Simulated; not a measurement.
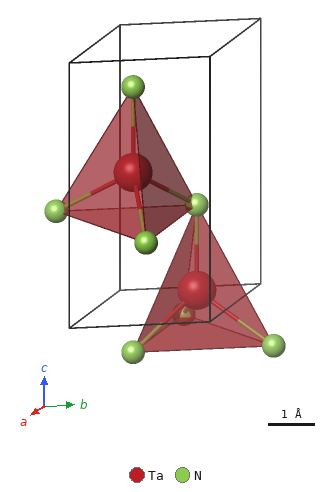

*The structure as given in the input (polyhedral view of the cell of the calculation, seen at an oblique angle; polyhedra are completed across the faces of the cell). An atom can appear more than once, as a periodic image.*

# Run report: TaN, single-point calculation

TaN (P6₃mc, 4 atoms in the cell), computed with DFT, r2SCAN, dispersion d3bj, plane waves, PAW, no spin polarisation.

The structure derives from an entry of the Crystallography Open Database.

### The program's output
```
Warning: the engine holds no damping parameters fitted to this dispersion correction and functional, so the run takes those fitted to r2scan beside the three-body term, which d3bj leaves out (hamiltonian.dispersion, under Limitations)
Engine: dft, x86_64-unknown-linux-gnu
Pseudopotentials: kind: paw
Pseudopotential: Ta, paw, valence charge 13, recommended cutoff 500 eV (meta_gga), Ta.paw
Pseudopotential: N, paw, valence charge 5, recommended cutoff 500 eV (meta_gga), N.paw
Functional definition: r2SCAN
  parameter k0 = 0.174
  parameter k1 = 0.065
  parameter a1 = 4.9479
  exchange = r2scan_x(k0 = k0, k1 = k1, a1 = a1)
  correlation = r2scan_c
Crystal: 4 atoms, lattice volume = 51.790 Å³
Basis set: ecut = 500 eV, 1319 PW (Γ), exchange–correlation on 160×160×320 points (64 copies of the dense FFT grid, shifted against one another)
Bands: 22, of which v1, the nominal top of the filled ones, is band 18 counted from 1 (17 counted from 0)
Symmetry: 12 space group operations
Space group: P63mc (ITA 186), of the structure as read, at distance tolerance 3.7e-5 Å
k-points: 76 of 864 (time reversal used)
Non-local potential: Ta, projectors of the file, l = 0: 3, l = 1: 2, l = 2: 2, l = 3: 1
Non-local potential: N, projectors of the file, l = 0: 2, l = 1: 2, l = 2: 1
PAW form: soft (Blöchl's): semilocal exchange-correlation on the pseudo side does not see the compensation charge
PAW frozen core: Ta, regenerated for the run's functional (the file was generated under x = pbe(κ = 0.804, μ = 0.2195149727645171), c = pbe(β = 0.06672455060314922))
PAW frozen core: N, regenerated for the run's functional (the file was generated under x = pbe(κ = 0.804, μ = 0.2195149727645171), c = pbe(β = 0.06672455060314922))
PAW one-centre angular grid: Ta, 590 points (default); XC on 160 Gauss nodes
PAW one-centre angular grid: N, 302 points (default); XC on 160 Gauss nodes
Initial density: superposition of atomic densities (neutral atoms: chi_scale 0, normalization atom), corrected by the library's trained network
Initial wavefunctions: pseudopotential atomic-orbital guess
Functional: x = r2scan, c = r2scan; τ floored in thin density (d = 2e-4 eV/Å³)
SCF iter   1: F=—  HF=-20662.510359 eV  |F-HF|=—  |Δ(HF+E_count)|=         —  Δρ=1.07e-2  dr2=2.57e-2  dr2_τ=2.45e-1  ethr=1.77e-3  ⟨swp⟩=6.0  Hψ=7913  notcnv=0
preconditioner: auto → Resta (q_TF=auto, 2.568 Å⁻¹)  ε∞=7.4  [insulator: Δε(μ)=0.035 eV  Ē_g=9.098 eV  σ=0.010 eV  W_gap=0.67  n_scr=22 (ndim 8)  ℏωp=23.1 eV  f_vac=0.000  D(μ)=1.43/eV (n_scr^D=4)  ε∞_Penn≈7.4]
SCF iter   2: F=—  HF=-20662.611134 eV  |F-HF|=—  |Δ(HF+E_count)|=   1.01e-1  Δρ=7.21e-3  dr2=1.54e-2  dr2_τ=1.19e-3  ethr=7.13e-5  ⟨swp⟩=2.1  Hψ=3346  notcnv=0  defer=4
SCF iter   3: F=—  HF=-20662.616040 eV  |F-HF|=—  |Δ(HF+E_count)|=   4.91e-3  Δρ=3.16e-3  dr2=3.12e-3  dr2_τ=4.79e-4  ethr=4.27e-5  ⟨swp⟩=2.0  Hψ=2574  notcnv=0  defer=4
SCF iter   4: F=—  HF=-20662.617422 eV  |F-HF|=—  |Δ(HF+E_count)|=   1.38e-3  Δρ=9.49e-4  dr2=4.73e-4  dr2_τ=2.91e-5  ethr=8.65e-6  ⟨swp⟩=2.0  Hψ=2577  notcnv=0  defer=4
SCF iter   5: F=—  HF=-20662.617413 eV  |F-HF|=—  |Δ(HF+E_count)|=   8.83e-6  Δρ=1.72e-4  dr2=1.61e-5  dr2_τ=4.93e-7  ethr=1.31e-6  ⟨swp⟩=2.0  Hψ=2415  notcnv=0  defer=4
SCF iter   6: F=—  HF=-20662.617430 eV  |F-HF|=—  |Δ(HF+E_count)|=   1.67e-5  Δρ=3.41e-5  dr2=7.25e-7  dr2_τ=3.56e-8  ethr=4.48e-8  ⟨swp⟩=2.2  Hψ=2522  notcnv=0  defer=4
SCF iter   7: F=-20662.617431 eV  HF=-20662.617431 eV  |F-HF|=2.94e-8  |Δ(HF+E_count)|=   7.97e-7  Δρ=7.82e-6  dr2=3.53e-8  dr2_τ=5.22e-9  ethr=2.78e-10  ⟨swp⟩=6.2  Hψ=7869  notcnv=0
SCF 1 converged in 7 iterations: F = -20662.617431 eV  dr2 = 3.53e-8
  greatest PAW one-centre occupation: 0.998 electrons in one spin orbital (limit 2), on the Ta atom at site 1 (counted from 0), in its partial waves of l = 0
```

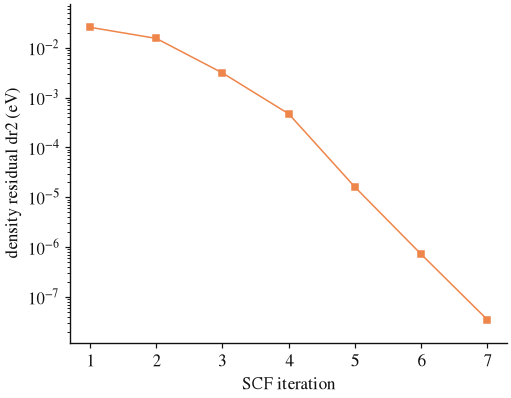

*Convergence of the self-consistent field: density residual dr2 against the SCF iteration.*

The residual falls at every step.

```
SCF converged after 7 iterations
Free energy (F): -20662.617431 eV
Harris-Foulkes:  -20662.617431 eV  (|F-HF|=2.94e-8)
Internal energy: -20662.617359 eV  (E = F + TS)
E sigma→0 (E₀):  -20662.617395 eV
Entropy (-TS):   -0.000071 eV (-0.018 meV/atom)
Fermi energy:    16.577852 eV
--- Per-component energies (eV) ---
  E_band       = -270.505286
  E_kinetic    = 997.082592
  E_local      = -1637.955410  (includes V_loc(G=0)·N_el)
  E_nonlocal   = 120.149484
  E_hartree    = 555.923325
  E_xc         = -528.158226
  E_vxc        = -612.648446  (∫ρ·V_xc dr)
  E_paw        = -17104.166493  (= ΣΔE_a)
  E_vpaw       = -280.819770  (= ΣTr[D̂ρ^β])
  E_aug_tail   = -0.000002  (compensation charges beyond the density's cutoff)
  E_vtau       = 31.840946  (kinetic-family band-sum trace: ∫τ·v_τ [+ j·A + Jᵃ·Aᵃ] dr)
  E_ewald      = -3063.189737
  E_disp       = -0.731201  (pairwise vdW)
  E_core_change = -1.571690  (= ΣΔE_core)
  E_smearing   = -0.000071  (= −TS)
  E_closure    = -0.000000  (closes the sum)
  Σ components = -20662.617431   (vs F -20662.617431, Δ=0.00e0)
--- Forces (eV/Å), atoms counted from 1 ---
  atom   1  Ta    -0.00000000    -0.00000000    -0.00597775
  atom   2  Ta     0.00000000     0.00000000    -0.00597775
  atom   3  N     -0.00000000     0.00000000     0.00589535
  atom   4  N      0.00000000    -0.00000000     0.00589535
  max |Σ_I F_I| component: 1.65e-4 eV/Å
--- Stress (GPa, compression-positive) ---
       -2.296421       0.000000       0.000000
        0.000000      -2.296421       0.000000
        0.000000       0.000000      -2.303570
  P = ⅓ Tr σ = -2.2988 GPa (-22.988 kbar)
--- Band table (eV; the first three rows and the last of 76) ---
  k-point 0: bands = ["-54.0834", "-54.0718", "-20.3610", "-19.9902", "-19.7162", "-19.7162", "-19.6855", "-19.6855", "-1.5334", "0.0427", "8.8573", "9.1169", "10.8719", "10.8719", "11.7945", "11.7945", "15.6891", "15.6983", "16.7768", "16.7768", "18.9434", "18.9434"]
  k-point 1: bands = ["-54.0826", "-54.0726", "-20.3371", "-20.0160", "-19.7141", "-19.7141", "-19.6876", "-19.6876", "-1.4307", "-0.0647", "8.8047", "9.0420", "10.9223", "10.9223", "11.7176", "11.7176", "15.8820", "15.9539", "16.8809", "16.8809", "18.6254", "18.6254"]
  k-point 2: bands = ["-54.0805", "-54.0747", "-20.2711", "-20.0857", "-19.7085", "-19.7085", "-19.6932", "-19.6932", "-1.1477", "-0.3579", "8.7285", "8.8785", "11.0666", "11.0666", "11.5216", "11.5216", "16.3119", "16.4730", "17.1778", "17.1778", "18.1332", "18.1332"]
  k-point 75: bands = ["-54.0373", "-54.0373", "-20.2028", "-20.2028", "-20.0738", "-20.0738", "-20.0059", "-20.0059", "0.0708", "0.0708", "9.7929", "9.7929", "9.7973", "9.7973", "11.8064", "11.8064", "15.4597", "15.4597", "17.2211", "17.2211", "19.8949", "19.8949"]
```

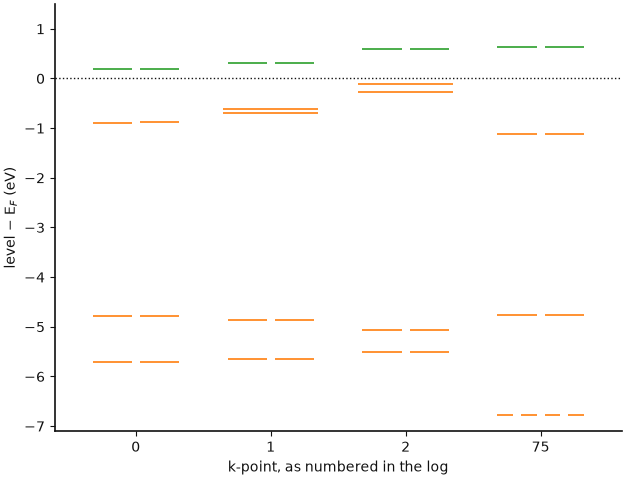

*Kohn–Sham levels near the Fermi level (dotted) at the few k-points that the log prints; levels within 0.02 eV of each other stand side by side.*

The system is metallic on the full mesh.

The run was set up as follows.

### Input file
```yaml
crystal:
  lattice:
    - [3.1338393787, 0.0, 0.0]
    - [-1.5669196894, 2.7139845133, 0.0]
    - [0.0, 0.0, 6.0892219066]
  atoms:
    - { symbol: Ta, position: [0.3333333333, 0.6666666667, 0.0313700747] }
    - { symbol: Ta, position: [0.6666666667, 0.3333333333, 0.5313700747] }
    - { symbol: "N", position: [0.3333333333, 0.6666666667, 0.3536299253] }
    - { symbol: "N", position: [0.6666666667, 0.3333333333, 0.8536299253] }
basis:
  ecutwfc: 500
  ecutrho_ratio: 12
kpoints:
  mp_grid: { grid: [12, 12, 6] }
hamiltonian:
  xc: r2scan
  dispersion: d3bj
scf:
  occupations: { method: gaussian, width: 0.01 }
output:
  forces: true
  eigenvalues: true
  stress: true
```

Launched with:
```bash
dft run input.yaml --threads 2 --pin off --max-ram 5120MiB --backend cpu --events-out ev --progress --plain --runs-dir out
```

### Key numbers

| quantity | value |
| --- | --- |
| outcome | converged |
| space group (tolerance 0.01 Å) | P6₃mc (186) |
| electrons treated | 36 |
| free energy | −20662.6174 eV |
| Fermi energy | 16.578 eV |
| gap on the k-point mesh | none (metallic) |
| pressure | −2.30 GPa |
| largest force (length of the vector) | 0.006 eV/Å |
| hardware | 2 threads of AMD EPYC (Zen 3), 24 GiB of memory available, shared host |
| wall time | 6.9 s (CPU time 13 s) |
| peak memory | 1.1 GiB |

### Remarks

Settings chosen away from the usual ones: hamiltonian.dispersion set to d3bj; basis.ecutrho_ratio set to 12. Notes on the run: the dispersion correction has no parameters fitted for this combination and takes those fitted for r2SCAN with other terms. Spin–orbit coupling is left out, which matters for Ta.
